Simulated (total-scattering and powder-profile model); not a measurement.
# GaAs: G(r) from the crystal structure

GaAs (space group F4̄3m, No. 216); a = 5.654 Å. G(r) = 4πr(ρ(r) − ρ₀) was simulated for neutrons from the atoms' positions and thermal motion, cut at Q = 30 Å⁻¹ as a measurement would be.

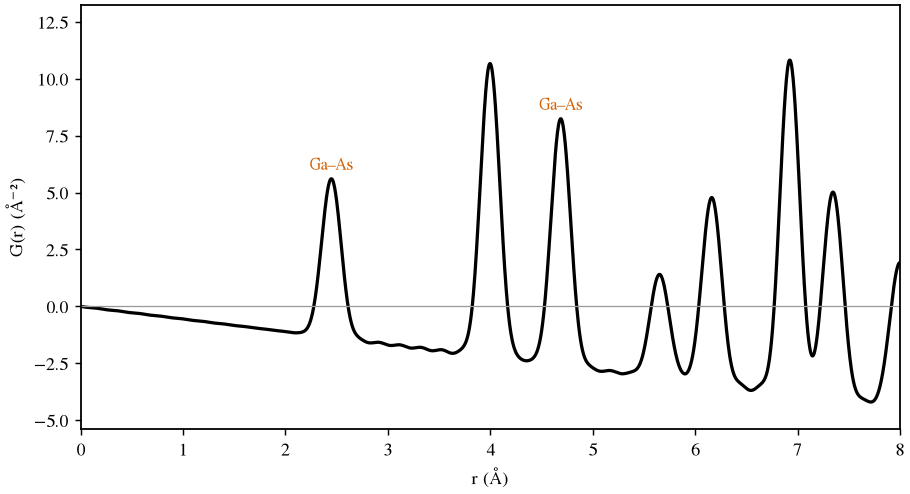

The first peak, at 2.45 Å, comes from Ga–As pairs: in the structure Ga has four As neighbours at 2.45 Å. Next come As–As pairs at 4.00 Å and Ga–Ga pairs at 4.00 Å. Below the first distance there are no pairs, so G(r) falls along −4πρ₀r, here with ρ₀ = 0.044 atoms/Å³; the ripples on that line and between the peaks come from the cut at Q = 30 Å⁻¹.
